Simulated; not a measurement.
# FeP$_{2}$: 7 runs along one coordinate

System: FeP$_{2}$ (Pnnm, 6 atoms in the cell).
Method: Kohn-Sham DFT of a periodic cell, PBEsol, all-electron LAPW, scalar-relativistic, spin-polarised.

The 7 runs differ only in the geometry, by an even scaling of the cell at fixed fractional positions. The structure derives from a Materials Project entry.

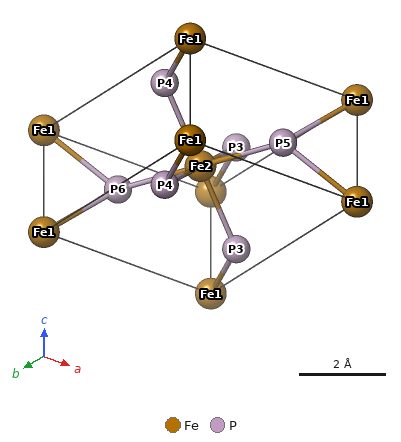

Figure 1. The structure of run 4 (ball-and-stick view of the cell of the calculation, seen at an oblique angle; atoms are numbered from 1 in the order of the input). An atom can appear more than once, as a periodic image.

### Input of run 4
```yaml
crystal:
  lattice:
    - [4.91822373, 0.0, 0.0]
    - [0.0, 5.62703023, 0.0]
    - [0.0, 0.0, 2.71536528]
  atoms:
    - { symbol: Fe, position: [0.0, 0.0, 0.0], spin: 3.0 }
    - { symbol: Fe, position: [0.5, 0.5, 0.5], spin: 3.0 }
    - { symbol: P, position: [0.82900046, 0.63059965, 0.0] }
    - { symbol: P, position: [0.17099954, 0.36940035, 0.0] }
    - { symbol: P, position: [0.67099954, 0.13059965, 0.5] }
    - { symbol: P, position: [0.32900046, 0.86940035, 0.5] }
kpoints:
  mp_grid: { grid: [6, 5, 10] }
scf:
  occupations: { method: fermi_dirac, width: 0.05 }
hamiltonian:
  xc: pbesol
  pseudopotentials: { kind: all_electron, lapw: { basis_error: 0.001 } }
magnetization:
  spin_polarized: true
output:
  forces: true
  stress: true
  eigenvalues: true
```

Command:
```bash
dft run input.yaml --threads 4 --pin off --max-ram 14336MiB --backend cpu --events-out ev --progress --plain --runs-dir out
```

Run 5 differs from it as follows:
```diff
-    - [4.91822373, 0.0, 0.0]
-    - [0.0, 5.62703023, 0.0]
-    - [0.0, 0.0, 2.71536528]
+    - [4.9507956973, 0.0, 0.0]
+    - [0.0, 5.6642964169, 0.0]
+    - [0.0, 0.0, 2.7333483556]
```

### Results, with one run withheld

```tsv
run	volume per atom (Å³)	free energy per atom, from the lowest run given (meV)	pressure (GPa)	gap on the mesh (eV)
1	11.773	16.44	10.20	0.45
2	12.024	4.51	5.18	0.43
3	12.274	0.00	0.69	0.42
4	12.525	2.14	−3.33	0.40
5	12.775	?	?	?
6	13.026	23.60	−10.13	0.37
7	13.276	41.72	−13.00	0.36
```

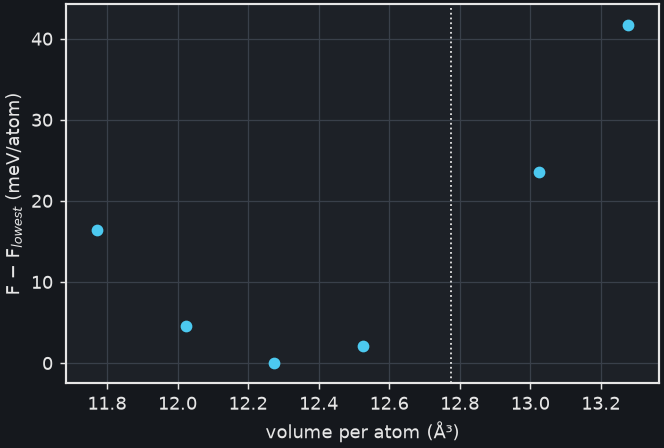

Figure 2. Free energy per atom of the runs given; the dotted line marks run 5.

Estimate the energy of run 5 from the others.

A cubic polynomial in V^(−2/3) (the Birch–Murnaghan form), fitted to the 6 runs given, misses them by at most 0.01 meV per atom. With x = V^(−2/3) − 0.18602 Å⁻², it reads F = 1.0467 − 1503.7 x + 5.0062e+05 x² + 5.6161e+05 x³ (meV per atom). At run 5 it gives 10.19 meV per atom, and the run itself gives 10.21. The slope of the fit gives a pressure −dF/dV of −6.92 GPa there, and the run prints −6.92 GPa. The fit has its minimum at 12.315 Å³ per atom, where V d²F/dV² gives 205 GPa. Cell shape and fractional positions are held, so this is the stiffness under even scaling; the relaxed bulk modulus wasn't computed. The gap on the mesh goes, without turning, from 0.45 eV in run 1 to 0.36 eV in run 7; run 5 has 0.39 eV. These are gaps of this functional on this mesh, which can miss the band edges; they aren't the measured gap.

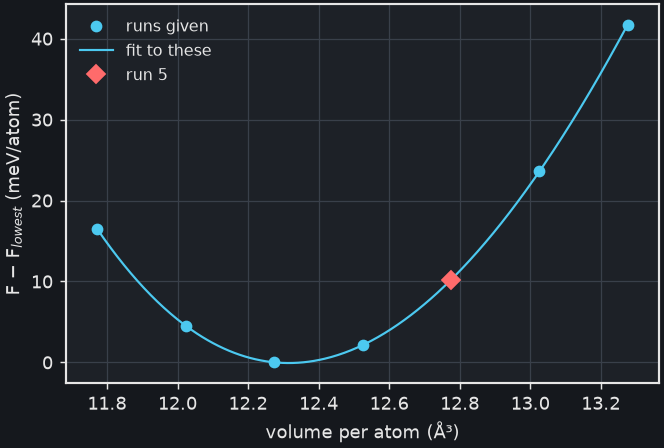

Figure 3. The fit and the withheld run.

### Output, shortened to warnings, some set-up lines, iterations and results (run 5)
```
WARN: the starting moments were not kept: the SCF closed with an absolute magnetisation of 3.0e-6 μB, where they sum to 6 μB in size (2 sites). That is at most 0.1 of that sum. Measured as dr2_m measures the in/out step, that magnetisation stands 3.6e-13 eV from none, at or under the dr2_threshold of 1.0e-7 eV: it is no larger than a step whose dr2_m would equal this threshold. The system may …
Basis set: ecut = 313.07955003342624 eV, 953 PW (Γ), exchange–correlation at level 2
Symmetry: 8 space group operations
k-points: 72 of 300
Initial density: superposition of atomic densities (chi_scale 0.1, normalization cell)
[...]
SCF iter   1: F=—  HF=-106384.778641 eV  |F-HF|=—  |Δ(HF+E_count)|=         —  Δρ=8.89e-2 (↑5.63e-2 ↓8.89e-2)  dr2=4.79e0  dr2_m=3.27e0  M=0.412 μB ∫|m|=1.330 μB  β_m=0.30  …
SCF iter   2: F=—  HF=-106384.033556 eV  |F-HF|=—  |Δ(HF+E_count)|=   7.45e-1  Δρ=6.78e-2 (↑4.57e-2 ↓6.78e-2)  dr2=2.61e0  dr2_m=2.00e0  M=0.092 μB ∫|m|=0.859 μB  β_m=0.62  …
SCF iter   3: F=—  HF=-106383.954258 eV  |F-HF|=—  |Δ(HF+E_count)|=   7.93e-2  Δρ=2.63e-2 (↑2.63e-2 ↓1.61e-2)  dr2=2.46e0  dr2_m=3.87e-2  M=-0.015 μB ∫|m|=0.047 μB  β_m=0.47  …
SCF iter   4: F=—  HF=-106382.408535 eV  |F-HF|=—  |Δ(HF+E_count)|=    1.55e0  Δρ=9.81e-3 (↑8.84e-3 ↓9.81e-3)  dr2=4.26e-2  dr2_m=4.96e-2  M=-0.001 μB ∫|m|=0.025 μB  β_m=0.69 …
SCF iter   5: F=—  HF=-106382.450197 eV  |F-HF|=—  |Δ(HF+E_count)|=         —  Δρ=2.80e-3 (↑2.80e-3 ↓2.78e-3)  dr2=3.93e-2  dr2_m=4.74e-4  M=0.000 μB ∫|m|=0.062 μB  β_m=0.84  …
SCF iter   6: F=—  HF=-106382.449225 eV  |F-HF|=—  |Δ(HF+E_count)|=   9.72e-4  Δρ=7.29e-4 (↑7.29e-4 ↓5.69e-4)  dr2=1.66e-3  dr2_m=5.92e-5  M=-0.000 μB ∫|m|=0.005 μB  β_m=0.92 …
SCF iter   7: F=—  HF=-106382.449078 eV  |F-HF|=—  |Δ(HF+E_count)|=   1.47e-4  Δρ=1.92e-4 (↑1.88e-4 ↓1.92e-4)  dr2=1.86e-4  dr2_m=8.65e-7  M=-0.000 μB ∫|m|=0.002 μB  β_m=0.96 …
SCF iter   8: F=—  HF=-106382.449059 eV  |F-HF|=—  |Δ(HF+E_count)|=   1.95e-5  Δρ=3.99e-5 (↑2.74e-5 ↓3.99e-5)  dr2=4.75e-6  dr2_m=1.34e-7  M=0.000 μB ∫|m|=0.000 μB  β_m=0.88  …
SCF iter   9: F=—  HF=-106382.449056 eV  |F-HF|=—  |Δ(HF+E_count)|=   2.33e-6  Δρ=1.18e-5 (↑1.18e-5 ↓1.05e-5)  dr2=3.71e-7  dr2_m=7.88e-9  M=0.000 μB ∫|m|=0.000 μB  β_m=0.94  …
SCF iter  10: F=—  HF=-106382.449056 eV  |F-HF|=—  |Δ(HF+E_count)|=   8.19e-9  Δρ=3.43e-6 (↑3.43e-6 ↓2.94e-6)  dr2=3.86e-8  dr2_m=2.11e-10  M=0.000 μB ∫|m|=0.000 μB  β_m=0.97 …
SCF iter  11: F=—  HF=-106382.449056 eV  |F-HF|=—  |Δ(HF+E_count)|=   1.30e-8  Δρ=7.14e-7 (↑7.14e-7 ↓6.23e-7)  dr2=1.79e-9  dr2_m=1.06e-11  M=0.000 μB ∫|m|=0.000 μB  β_m=0.98 …
SCF iter  12: F=-106382.449056 eV  HF=-106382.449056 eV  |F-HF|=4.47e-9  |Δ(HF+E_count)|=   2.78e-9  Δρ=5.41e-7 (↑5.41e-7 ↓4.99e-7)  dr2=1.34e-9  dr2_m=8.45e-13  M=-0.000 μB …
SCF 1 converged in 12 iterations: F = -106382.449056 eV  dr2 = 1.34e-9
WARN: the starting moments were not kept: the SCF closed with an absolute magnetisation of 3.0e-6 μB, where they sum to 6 μB in size (2 sites). That is at most 0.1 of that sum. Measured as dr2_m measures the in/out step, that magnetisation stands 3.6e-13 eV from none, at or under the dr2_threshold …
SCF converged after 12 iterations
Magnetization: -0.0000 μB (42.0000 up, 42.0000 down)
Absolute magnetization: 0.0000 μB (∫|ρ↑−ρ↓|)
Spin contamination: 0.0000 ħ² per cell (⟨S²⟩ above its minimum at these occupations)
Per-site moments (μB) at R_I (Å): [(5.922462342766721e-7, 1.2315096198228759), (5.922462342766721e-7, 1.2315096198228759), (-2.312910156732073e-7, 1.0197280523822636), (-2.312910156732073e-7, 1.0197280523822636), (-2.312910156732073e-7, 1.0197280523822636), (-2.312910156732073e-7, …
Free energy (F): -106382.449056 eV
Harris-Foulkes:  -106382.449056 eV  (|F-HF|=4.47e-9)
Internal energy: -106382.448163 eV  (E = F + TS)
E sigma→0 (E₀):  -106382.448610 eV
Entropy (-TS):   -0.000894 eV (-0.149 meV/atom)
Fermi energy:    14.396992 eV
--- Per-component energies (eV) ---
  E_band       = -4130.832036
  E_kinetic    = 107440.705771
  E_xc         = -5446.579695
  E_electrostatic = -208376.574239  (all electrons and nuclei)
[...]
```

Warnings of the run: some starting moments were not kept.

Cost: 7 timed runs behind this (PBEsol single point; inputs of 6 atoms) needed 1.8 to 1.9 min of wall time each (median 1.8 min), on 4 threads of Intel Xeon at 2.5 GHz (Skylake/Cascade Lake). The hosts were shared, so the times are rough. The program was a development build.
